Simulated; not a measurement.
**AlH3 (singlet): correlated methods under varied settings at scale of all distances = 2.385**

Aim: run AlH3 (singlet) at one geometry under a spread of methods and options, and see what each costs and gives.

The runs use an electronic-structure code, Gaussian basis; the settings change from run to run.

20 further runs of the same task are left out: 10 for a known fault of the program, 8 that didn't finish, 2 set aside as unsound or not needed.

**1. What is computed**

The geometry derives from a PBE0/def2-TZVP stationary point (not a proven minimum). All distances are scaled together.

4 atoms, charge 0, spin multiplicity 1.

Atoms are counted from 1 here; the program's logs count them from 0.

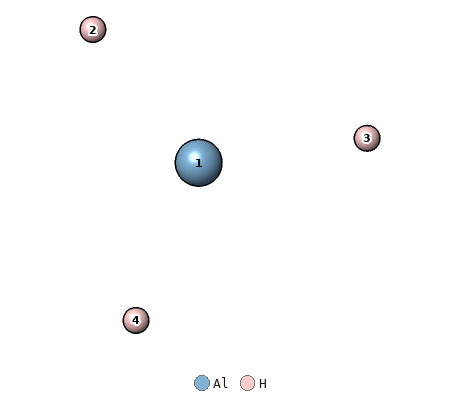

The geometry (aluminium light blue, hydrogen pink); atoms are numbered from 1 in the order of the file.

**2. CCSD on RHF/6-31++G****

File in.yaml:

```yaml
crystal:
  periodic: [false, false, false]
  atoms:
    - {symbol: Al, position_ang: [0.000000, 0.000000, 0.000000]}
    - {symbol: H, position_ang: [3.782076, 0.035897, -0.000198]}
    - {symbol: H, position_ang: [-1.922126, 3.257419, -0.006654]}
    - {symbol: H, position_ang: [-1.859950, -3.293315, 0.006852]}
basis:
  gaussian: {orbitals: "6-31++G**"}
magnetization: {spin_polarized: false}
correlation: {method: ccsd, electrons: outside_noble_gas, diis_vectors: 4}
scf: {lower_state_search: off}
```

The run is started by

```bash
dft run in.yaml --threads 1 --pin off --events-out ev --progress --plain --max-ram 2393MiB
```

Log:

```text
Functional definition: HF
  name "HF"
  cite "Fock, Z. Phys. 61, 126 (1930) doi:10.1007/BF01340294"
  parent pbe
  exchange = exact_x
  correlation = 0
these checks for a lower state are left out or cut short: stability, starts, cluster_reference, orbital_swaps, neighbouring_geometries, increment
346 factors; integrals over basis functions are off by at most 5.3e-4 eV
mean field evaluation 1: about -6614.8551 eV, gradient 5.8e0 eV
mean field evaluation 2: about -6614.8557 eV, gradient 5.8e0 eV
mean field evaluation 4: about -6615.2877 eV, gradient 4.1e-1 eV
mean field evaluation 8: about -6615.2928 eV, gradient 1.9e-3 eV
mean field -6615.29281083 eV, -243.1075267917 hartree, gradient 1.8e-6 eV, S^2 0.000000; 0 other end points of the search recorded, 0 dependent functions left out
5 core orbitals not correlated: weight in the atoms' cores, before any rotation towards them, 1.000 or more for the frozen orbitals, at most 0.000 for the correlated occupied ones
reference -6615.29281083 eV, -243.1075267917 hartree; 3, 3 occupied and 33, 33 virtual orbitals, 346 factors
second order -6.69897703 eV of doubles, -0.00000000 eV of singles
cycle   1  -4.24194600 eV  change    -1.5e0 eV  update   2.2e-1
cycle   2  -5.20373503 eV  change   -9.6e-1 eV  update   1.6e-1
cycle   3  -5.78865613 eV  change   -5.8e-1 eV  update   1.0e-1
cycle   4  -6.13591707 eV  change   -3.5e-1 eV  update   6.7e-2
cycle   5  -6.66431863 eV  change   -5.3e-1 eV  update   4.4e-2
cycle   6  -6.63678978 eV  change    2.8e-2 eV  update   1.6e-2
cycle   7  -6.80968429 eV  change   -1.7e-1 eV  update   1.1e-2
cycle   8  -6.74922290 eV  change    6.0e-2 eV  update   7.6e-3
cycle   9  -6.74882542 eV  change    4.0e-4 eV  update   1.7e-3
cycle  10  -6.74426920 eV  change    4.6e-3 eV  update   7.2e-4
cycle  11  -6.74456493 eV  change   -3.0e-4 eV  update   3.1e-4
cycle  12  -6.74470233 eV  change   -1.4e-4 eV  update   2.0e-4
cycle  13  -6.74491970 eV  change   -2.2e-4 eV  update   1.1e-4
cycle  14  -6.74504815 eV  change   -1.3e-4 eV  update   4.8e-5
cycle  15  -6.74513519 eV  change   -8.7e-5 eV  update   2.7e-5
cycle  16  -6.74513173 eV  change    3.5e-6 eV  update   6.7e-6
cycle  17  -6.74512175 eV  change    1.0e-5 eV  update   3.3e-6
cycle  18  -6.74511805 eV  change    3.7e-6 eV  update   1.8e-6
cycle  19  -6.74511541 eV  change    2.6e-6 eV  update   9.6e-7
cycle  20  -6.74511331 eV  change    2.1e-6 eV  update   6.7e-7
WARN: these amplitudes may be one of several solutions (largest doubles amplitude 0.46, level shift 7.22 eV)
Total energy: -6622.03792415 eV, -243.3554051339 hartree
Checks for a lower state left out: stability, starts, cluster_reference, orbital_swaps, neighbouring_geometries, increment
```

It took 0.36 s on 1 thread of Arm Neoverse V1, shared host.

From the report: correlation -6.7451 eV; T1 0.062; largest double amplitude 0.46. The report flags that the cluster equations may have other roots.

**3. CCSD(T) on UHF/def2-SVP**

in.yaml, as its differences from that of step 2:

```diff
@@ -8,5 +8,7 @@
 basis:
-  gaussian: {orbitals: "6-31++G**"}
-magnetization: {spin_polarized: false}
-correlation: {method: ccsd, electrons: outside_noble_gas, diis_vectors: 4}
+  gaussian: {orbitals: def2-SVP}
+magnetization: {spin_polarized: true, initial_magnetization: 0}
+correlation: {method: ccsd_t, electrons: valence}
+accuracy: high
 scf: {lower_state_search: off}
+output: {forces: true}
```

The command is unchanged.

Log:

```text
Functional definition: HF
  name "HF"
  cite "Fock, Z. Phys. 61, 126 (1930) doi:10.1007/BF01340294"
  parent pbe
  exchange = exact_x
  correlation = 0
these checks for a lower state are left out or cut short: starts, cluster_reference, orbital_swaps, neighbouring_geometries, increment
500 factors; integrals over basis functions are off by at most 1.9e-8 eV
mean field evaluation 1: about -6612.5030 eV, gradient 4.7e0 eV
mean field evaluation 2: about -6612.5037 eV, gradient 4.7e0 eV
mean field evaluation 4: about -6613.1531 eV, gradient 4.3e-1 eV
mean field evaluation 8: about -6613.1649 eV, gradient 1.2e-2 eV
mean field evaluation 16: about -6613.1649 eV, gradient 1.5e-5 eV
mean field evaluation 32: about -6620.2442 eV, gradient 1.8e-2 eV
mean field -6620.24424867 eV, -243.2894887760 hartree, gradient 1.2e-8 eV, S^2 1.944353; 2 other end points of the search recorded, 0 dependent functions left out
5 core orbitals not correlated: weight in the atoms' cores, before any rotation towards them, 1.000 or more for the frozen orbitals, at most 0.000 for the correlated occupied ones
reference -6620.24424867 eV, -243.2894887760 hartree; 3, 3 occupied and 25, 25 virtual orbitals, 500 factors
second order -0.82229271 eV of doubles, -0.00000000 eV of singles
cycle   1  -1.07090786 eV  change   -2.5e-1 eV  update   6.0e-2
cycle   2  -1.22531900 eV  change   -1.5e-1 eV  update   2.8e-2
cycle   3  -1.23489231 eV  change   -9.6e-3 eV  update   1.0e-2
cycle   4  -1.24184239 eV  change   -7.0e-3 eV  update   7.2e-3
cycle   5  -1.24475395 eV  change   -2.9e-3 eV  update   6.0e-3
cycle   6  -1.24745638 eV  change   -2.7e-3 eV  update   5.1e-3
cycle   7  -1.25628740 eV  change   -8.8e-3 eV  update   4.5e-3
cycle   8  -1.26716824 eV  change   -1.1e-2 eV  update   3.4e-3
cycle   9  -1.27088480 eV  change   -3.7e-3 eV  update   1.9e-3
cycle  10  -1.27312312 eV  change   -2.2e-3 eV  update   9.8e-4
cycle  11  -1.27377246 eV  change   -6.5e-4 eV  update   5.2e-4
cycle  12  -1.27357139 eV  change    2.0e-4 eV  update   2.6e-4
cycle  13  -1.27356799 eV  change    3.4e-6 eV  update   1.4e-4
cycle  14  -1.27363967 eV  change   -7.2e-5 eV  update   8.9e-5
cycle  15  -1.27365118 eV  change   -1.2e-5 eV  update   5.7e-5
cycle  16  -1.27364699 eV  change    4.2e-6 eV  update   4.7e-5
cycle  17  -1.27364723 eV  change   -2.5e-7 eV  update   4.2e-5
cycle  18  -1.27365082 eV  change   -3.6e-6 eV  update   4.0e-5
cycle  19  -1.27364872 eV  change    2.1e-6 eV  update   3.9e-5
cycle  20  -1.27363900 eV  change    9.7e-6 eV  update   3.8e-5
cycle  21  -1.27363839 eV  change    6.1e-7 eV  update   3.6e-5
cycle  22  -1.27363407 eV  change    4.3e-6 eV  update   3.6e-5
cycle  23  -1.27361160 eV  change    2.2e-5 eV  update   3.2e-5
cycle  24  -1.27360856 eV  change    3.0e-6 eV  update   2.2e-5
cycle  25  -1.27361596 eV  change   -7.4e-6 eV  update   1.8e-5
cycle  26  -1.27362667 eV  change   -1.1e-5 eV  update   1.6e-5
cycle  27  -1.27364356 eV  change   -1.7e-5 eV  update   1.4e-5
cycle  28  -1.27365695 eV  change   -1.3e-5 eV  update   1.1e-5
cycle  29  -1.27366693 eV  change   -1.0e-5 eV  update   7.5e-6
cycle  30  -1.27367217 eV  change   -5.2e-6 eV  update   5.8e-6
cycle  31  -1.27367320 eV  change   -1.0e-6 eV  update   4.9e-6
cycle  32  -1.27367311 eV  change    9.1e-8 eV  update   4.2e-6
cycle  33  -1.27367069 eV  change    2.4e-6 eV  update   3.7e-6
cycle  34  -1.27366853 eV  change    2.2e-6 eV  update   2.8e-6
cycle  35  -1.27366476 eV  change    3.8e-6 eV  update   2.2e-6
cycle  36  -1.27366215 eV  change    2.6e-6 eV  update   1.4e-6
cycle  37  -1.27366089 eV  change    1.3e-6 eV  update   7.0e-7
cycle  38  -1.27366045 eV  change    4.4e-7 eV  update   3.4e-7
cycle  39  -1.27366030 eV  change    1.5e-7 eV  update   2.1e-7
cycle  40  -1.27366019 eV  change    1.0e-7 eV  update   1.4e-7
cycle  41  -1.27366015 eV  change    4.4e-8 eV  update   1.1e-7
cycle  42  -1.27366011 eV  change    3.5e-8 eV  update   9.1e-8
cycle  43  -1.27366003 eV  change    8.3e-8 eV  update   7.8e-8
cycle  44  -1.27365990 eV  change    1.3e-7 eV  update   6.0e-8
cycle  45  -1.27365984 eV  change    5.8e-8 eV  update   4.0e-8
cycle  46  -1.27365982 eV  change    2.3e-8 eV  update   2.9e-8
cycle  47  -1.27365981 eV  change    9.4e-9 eV  update   2.1e-8
cycle  48  -1.27365981 eV  change    7.1e-9 eV  update   1.8e-8
cycle  49  -1.27365980 eV  change    1.1e-9 eV  update   1.6e-8
cycle  50  -1.27365981 eV  change   -3.2e-9 eV  update   1.5e-8
cycle  51  -1.27365981 eV  change   -6.3e-9 eV  update   1.4e-8
cycle  52  -1.27365982 eV  change   -2.8e-9 eV  update   1.2e-8
cycle  53  -1.27365981 eV  change    5.3e-9 eV  update   7.9e-9
cycle  54  -1.27365981 eV  change    4.5e-9 eV  update   5.2e-9
cycle  55  -1.27365981 eV  change  -2.4e-10 eV  update   3.4e-9
cycle  56  -1.27365981 eV  change   -1.0e-9 eV  update   2.5e-9
cycle  57  -1.27365981 eV  change   3.8e-12 eV  update   2.1e-9
cycle  58  -1.27365981 eV  change   5.0e-10 eV  update   1.8e-9
cycle  59  -1.27365981 eV  change   6.5e-10 eV  update   1.6e-9
cycle  60  -1.27365981 eV  change   8.3e-11 eV  update   1.2e-9
cycle  61  -1.27365981 eV  change  -2.0e-10 eV  update  8.5e-10
cycle  62  -1.27365981 eV  change   7.2e-11 eV  update  4.4e-10
cycle  63  -1.27365981 eV  change   2.4e-10 eV  update  3.2e-10
cycle  64  -1.27365981 eV  change   1.4e-10 eV  update  2.9e-10
cycle  65  -1.27365981 eV  change   1.5e-10 eV  update  2.8e-10
cycle  66  -1.27365981 eV  change   1.4e-10 eV  update  2.6e-10
cycle  67  -1.27365981 eV  change   2.4e-10 eV  update  2.3e-10
perturbative correction -0.03367529 eV, -0.0012375441 hartree
the calculation of the forces begins
WARN: the results are in doubt because the forces break the atoms' symmetry
Total energy: -6621.55158377 eV, -243.3375324547 hartree
Atom 0 at     0.000000     0.000000     0.000000 Å, force     0.119047     0.210791    -0.000439 eV/Å
Atom 1 at     3.782076     0.035897    -0.000198 Å, force    -0.213754    -0.021481     0.000051 eV/Å
Atom 2 at    -1.922126     3.257419    -0.006654 Å, force     0.091975    -0.194146     0.000397 eV/Å
Atom 3 at    -1.859950    -3.293315     0.006852 Å, force     0.002732     0.004837    -0.000010 eV/Å
Dipole moment:    -0.075959    -0.134497     0.000280 e Å
In doubt: the forces break the atoms' symmetry
Checks for a lower state left out: starts, cluster_reference, orbital_swaps, neighbouring_geometries, increment
```

Run time: 2.4 s. Hardware: 1 thread of Arm Neoverse V1, shared host.

From the report: ⟨S²⟩ of the determinant 1.944 (pure singlet: 0.00); correlation -1.3073 eV; T1 0.035; largest double amplitude 0.13. The determinant is far from a pure spin state, so its energy mixes those of several spin states (harmless only where they are near-degenerate, as at dissociation). Mind the lines of doubt at the end of the log.

**4. MRCISD+Q(relaxed)(2,7)/cc-pVDZ**

File in.yaml:

```yaml
crystal:
  periodic: [false, false, false]
  atoms:
    - {symbol: Al, position_ang: [0.000000, 0.000000, 0.000000]}
    - {symbol: H, position_ang: [3.782076, 0.035897, -0.000198]}
    - {symbol: H, position_ang: [-1.922126, 3.257419, -0.006654]}
    - {symbol: H, position_ang: [-1.859950, -3.293315, 0.006852]}
basis:
  gaussian: {orbitals: cc-pVDZ}
correlation: {method: fic_mrcisd_q_relaxed, electrons: outside_noble_gas, active_space: {window: {electrons: 2, orbitals: 7}}}
```

Same command.

Log:

```text
Functional definition: HF
  name "HF"
  cite "Fock, Z. Phys. 61, 126 (1930) doi:10.1007/BF01340294"
  parent pbe
  exchange = exact_x
  correlation = 0
314 factors; integrals over basis functions are off by at most 3.8e-4 eV
mean field evaluation 1: about -6614.8679 eV, gradient 6.6e0 eV
mean field evaluation 2: about -6614.8682 eV, gradient 6.6e0 eV
mean field evaluation 4: about -6615.4790 eV, gradient 6.3e-1 eV
mean field evaluation 8: about -6615.4911 eV, gradient 3.1e-3 eV
mean field evaluation 16: about -6614.6797 eV, gradient 4.7e0 eV
mean field evaluation 32: about -6606.8420 eV, gradient 3.5e0 eV
mean field -6615.49111558 eV, -243.1148143567 hartree, gradient 4.0e-6 eV, S^2 0.000000; 4 other end points of the search recorded, 0 dependent functions left out; unrestricted orbitals would lower it
reference -6615.49111558 eV, -243.1148143567 hartree; 8, 8 occupied and 25, 25 virtual orbitals, 314 factors
state -6620.80735314 eV, -243.3101824835 hartree
contracted CI cycle   1: correlation 0.00000000 eV, 0.0000000000 hartree, residual 7.58e0 eV
contracted CI cycle   2: correlation -1.87731331 eV, -0.0689899916 hartree, residual 3.47e0 eV
contracted CI cycle   3: correlation -2.39618673 eV, -0.0880582382 hartree, residual 2.03e0 eV
contracted CI cycle   4: correlation -2.60567129 eV, -0.0957566537 hartree, residual 1.56e0 eV
contracted CI cycle   5: correlation -2.69029215 eV, -0.0988664128 hartree, residual 1.03e0 eV
contracted CI cycle   6: correlation -2.72837534 eV, -0.1002659443 hartree, residual 6.14e-1 eV
contracted CI cycle   7: correlation -2.73775503 eV, -0.1006106416 hartree, residual 2.88e-1 eV
contracted CI cycle   8: correlation -2.74009707 eV, -0.1006967100 hartree, residual 1.52e-1 eV
contracted CI cycle   9: correlation -2.74077340 eV, -0.1007215648 hartree, residual 7.43e-2 eV
contracted CI cycle  10: correlation -2.74094047 eV, -0.1007277046 hartree, residual 4.72e-2 eV
contracted CI cycle  11: correlation -2.74101260 eV, -0.1007303552 hartree, residual 3.03e-2 eV
contracted CI cycle  12: correlation -2.74103778 eV, -0.1007312806 hartree, residual 1.74e-2 eV
contracted CI cycle  13: correlation -2.74104498 eV, -0.1007315450 hartree, residual 7.77e-3 eV
contracted CI cycle  14: correlation -2.74104669 eV, -0.1007316080 hartree, residual 3.96e-3 eV
contracted CI cycle  15: correlation -2.74104710 eV, -0.1007316231 hartree, residual 1.94e-3 eV
contracted CI cycle  16: correlation -2.74104723 eV, -0.1007316277 hartree, residual 1.14e-3 eV
contracted CI cycle  17: correlation -2.74104728 eV, -0.1007316294 hartree, residual 8.59e-4 eV
contracted CI cycle  18: correlation -2.74104732 eV, -0.1007316310 hartree, residual 9.37e-4 eV
contracted CI cycle  19: correlation -2.74104737 eV, -0.1007316328 hartree, residual 9.83e-4 eV
contracted CI cycle  20: correlation -2.74104741 eV, -0.1007316344 hartree, residual 8.39e-4 eV
contracted CI cycle  21: correlation -2.74104743 eV, -0.1007316353 hartree, residual 6.17e-4 eV
state -6620.80735314 eV, -243.3101824835 hartree; corrected -6624.69871906 eV, -243.4531875433 hartree
WARN: 5 active orbitals are nearly empty or full. The corrections depend on them more than the energy does, and are more stable in an active space without them
Total energy: -6624.69871906 eV, -243.4531875433 hartree
```

It took 11 s on 1 thread of Arm Neoverse V1, shared host.

From the report: 49 determinants; active occupations 1.01, 0.99, 0.00, 0.00, 0.00, 0.00, 0.00. The report marks this result as in doubt.

**5. CCSDT(Q)/B on RHF/def2-SVPD**

in.yaml, as its differences from that of step 4:

```diff
@@ -8,3 +8,5 @@
 basis:
-  gaussian: {orbitals: cc-pVDZ}
-correlation: {method: fic_mrcisd_q_relaxed, electrons: outside_noble_gas, active_space: {window: {electrons: 2, orbitals: 7}}}
+  gaussian: {orbitals: def2-SVPD}
+magnetization: {spin_polarized: false}
+correlation: {method: ccsdt_q_b, electrons: outside_noble_gas}
+scf: {lower_state_search: light}
```

Launched as before.

Log:

```text
Functional definition: HF
  name "HF"
  cite "Fock, Z. Phys. 61, 126 (1930) doi:10.1007/BF01340294"
  parent pbe
  exchange = exact_x
  correlation = 0
741 factors; integrals over basis functions are off by at most 2.0e-7 eV
mean field evaluation 1: about -6612.5843 eV, gradient 7.1e0 eV
mean field evaluation 2: about -6612.5844 eV, gradient 7.1e0 eV
mean field evaluation 4: about -6613.3205 eV, gradient 6.7e-1 eV
mean field evaluation 8: about -6613.3350 eV, gradient 3.3e-2 eV
mean field evaluation 16: about -6613.3320 eV, gradient 2.9e-1 eV
mean field evaluation 32: about -6606.5811 eV, gradient 8.9e0 eV
mean field evaluation 64: about -6601.5145 eV, gradient 1.2e1 eV
mean field evaluation 96: about -6592.2876 eV, gradient 6.7e0 eV
mean field evaluation 128: about -6612.7925 eV, gradient 5.3e-2 eV
mean field -6613.33500759 eV, -243.0355788494 hartree, gradient 2.0e-6 eV, S^2 0.000000; 5 other end points of the search recorded, 0 dependent functions left out; unrestricted orbitals would lower it
mean field evaluation 160: about -6620.2880 eV, gradient 1.1e-3 eV
mean field evaluation 192: about -6613.9963 eV, gradient 4.3e0 eV
mean field evaluation 224: about -6620.2880 eV, gradient 2.6e-3 eV
mean field evaluation 256: about -6620.2868 eV, gradient 1.4e-1 eV
mean field evaluation 288: about -6620.2703 eV, gradient 6.9e-1 eV
mean field evaluation 320: about -6620.2879 eV, gradient 5.5e-2 eV
mean field evaluation 352: about -6613.5659 eV, gradient 3.7e-1 eV
mean field evaluation 384: about -6613.2394 eV, gradient 2.6e0 eV
mean field evaluation 416: about -6613.3350 eV, gradient 1.2e-6 eV
determinant -6613.33500759 eV, -243.0355788494 hartree, with singles and doubles -6620.18956883 eV, -243.2874793287 hartree
determinant -6612.79251705 eV, -243.0156426898 hartree, with singles and doubles -6619.71954102 eV, -243.2702061255 hartree
determinant -6612.14773424 eV, -242.9919473587 hartree, with singles and doubles -6619.28218205 eV, -243.2541334796 hartree
determinant -6611.83822042 eV, -242.9805729355 hartree, with no singles and doubles
determinant -6613.33500759 eV, -243.0355788494 hartree, with singles and doubles -6620.27448914 eV, -243.2906000926 hartree
determinant -6612.79251705 eV, -243.0156426898 hartree, with singles and doubles -6619.82218496 eV, -243.2739782208 hartree
mean field evaluation 448: about -6613.3350 eV, gradient 2.0e-6 eV
unrestricted determinant -6620.28799554 eV, -243.2910964438 hartree, S^2 1.9544
5 core orbitals not correlated: weight in the atoms' cores, before any rotation towards them, 1.000 or more for the frozen orbitals, at most 0.000 for the correlated occupied ones
reference -6613.33500759 eV, -243.0355788494 hartree; 3, 3 occupied and 40, 40 virtual orbitals, 741 factors
second order -6.92334987 eV of doubles, -0.00000000 eV of singles
cycle   1  -4.51404935 eV  change    -1.6e0 eV  update   2.2e-1
cycle   2  -5.53468509 eV  change    -1.0e0 eV  update   1.6e-1
cycle   3  -6.21166407 eV  change   -6.8e-1 eV  update   1.3e-1
cycle   4  -6.66991832 eV  change   -4.6e-1 eV  update   9.9e-2
cycle   5  -6.98933085 eV  change   -3.2e-1 eV  update   8.1e-2
cycle   6  -7.22040038 eV  change   -2.3e-1 eV  update   7.0e-2
cycle   7  -7.39431114 eV  change   -1.7e-1 eV  update   6.3e-2
cycle   8  -7.53022629 eV  change   -1.4e-1 eV  update   5.8e-2
cycle   9  -7.64000777 eV  change   -1.1e-1 eV  update   5.3e-2
cycle  10  -8.39898733 eV  change   -7.6e-1 eV  update   5.0e-2
cycle  11  -8.35933616 eV  change    4.0e-2 eV  update   3.2e-2
cycle  12  -8.37468025 eV  change   -1.5e-2 eV  update   2.0e-2
cycle  13  -8.37820968 eV  change   -3.5e-3 eV  update   1.2e-2
cycle  14  -8.37784192 eV  change    3.7e-4 eV  update   4.0e-3
cycle  15  -8.38685732 eV  change   -9.0e-3 eV  update   2.4e-3
cycle  16  -8.38114919 eV  change    5.7e-3 eV  update   1.1e-3
cycle  17  -8.38655676 eV  change   -5.4e-3 eV  update   5.6e-4
cycle  18  -8.38441973 eV  change    2.1e-3 eV  update   3.1e-4
cycle  19  -8.38466017 eV  change   -2.4e-4 eV  update   1.1e-4
cycle  20  -8.38474144 eV  change   -8.1e-5 eV  update   5.4e-5
cycle  21  -8.38469851 eV  change    4.3e-5 eV  update   3.3e-5
cycle  22  -8.38472234 eV  change   -2.4e-5 eV  update   2.2e-5
cycle  23  -8.38473123 eV  change   -8.9e-6 eV  update   1.4e-5
cycle  24  -8.38473647 eV  change   -5.2e-6 eV  update   8.9e-6
cycle  25  -8.38473298 eV  change    3.5e-6 eV  update   4.5e-6
cycle  26  -8.38473029 eV  change    2.7e-6 eV  update   2.5e-6
cycle  27  -8.38472968 eV  change    6.1e-7 eV  update   9.0e-7
cycle  28  -8.38473022 eV  change   -5.4e-7 eV  update   4.6e-7
cycle  29  -8.38473072 eV  change   -5.0e-7 eV  update   1.7e-7
cycle  30  -8.38473092 eV  change   -2.0e-7 eV  update   1.1e-7
perturbative correction -0.41616373 eV, -0.0152937351 hartree
WARN: these amplitudes may be one of several solutions (largest doubles amplitude 0.51, level shift 7.33 eV)
Total energy: -6622.13590224 eV, -243.3590057624 hartree
```

Wall time 15 s (1 thread of Arm Neoverse V1, shared host).

From the report: correlation -8.8009 eV; T1 0.115; largest double amplitude 0.51. The report flags that the cluster equations may have other roots.

**6. The runs in one table**

Where basis and cores are those of an earlier FCI/cc-pVDZ run (-6624.0761 eV), and the state is the same kind, the miss against it is given. † marks a result that the program doubts.

```
                           level         correlated  functions  energy (eV)  from FCI (meV)    time
         CCSD on RHF/6-31++G** †  outside noble gas         41   -6622.0379                  0.36 s
       CCSD(T) on UHF/def2-SVP †            valence         33   -6621.5516                   2.4 s
MRCISD+Q(relaxed)(2,7)/cc-pVDZ †  outside noble gas         33   -6624.6987          -622.6    11 s
   CCSDT(Q)/B on RHF/def2-SVPD †  outside noble gas         48   -6622.1359                    15 s
```

**7. Outcome**

| quantity | value |
| --- | --- |
| runs | 4 |
| quickest | CCSD on RHF/6-31++G** †, 0.36 s |
| slowest | CCSDT(Q)/B on RHF/def2-SVPD †, 15 s |

**Reading.** Total energies in different bases, with other cores or another treatment of relativity can't be set against each other. CCSDT(Q)/B on RHF/def2-SVPD † took 42 times as long as CCSD on RHF/6-31++G** †; the jobs differ in more than the method.
